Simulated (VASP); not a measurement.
# Electronic density of states of PbRh

PbRh (space group P6/mmm, No. 191), with a = 5.647 Å and c = 4.442 Å. Calculated in VASP with the AM05 functional (6 × 6 × 7 k-points). The cell was relaxed with AM05. Zero is the Fermi level.

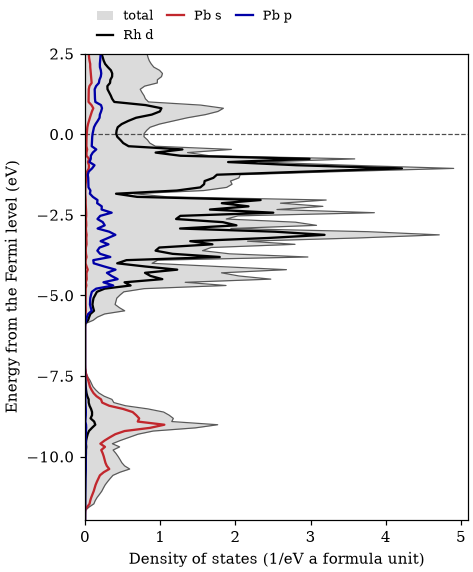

The density of states at the Fermi level is 0.78 per eV and formula unit; within 0.3 eV of it the states are mostly Rh d (about 55 %), then Pb p (15 %). By $\gamma = \pi^2 k_B^2 N(E_F)/3$ this means an electronic heat capacity of 1.8 mJ/(mol K²) times the temperature, before electron–phonon coupling raises it. The filled states reach without a break from zero down to about −5.8 eV and hold 11 electrons a formula unit; taken together they are mostly Rh d (about 65 %). Below them, between −11.6 and −7.4 eV, lie states for 2 electrons: mostly Pb s (about 60 %). The run's other 16 electrons a formula unit lie deeper. The curves by orbital and the shares of the total count only what lies inside spheres round the atoms; the rest lies between them. The run leaves out spin–orbit coupling, which for Pb splits and shifts bands noticeably. PbRh is reported in other crystal structures too.

Measured cost: 73 s on 4 MPI ranks of AMD EPYC 7R43 (Zen 3), shared host (VASP, SCF and DOS, AM05, RhPb, 6 atoms, k-mesh 6×6×7, cutoff 400 eV).
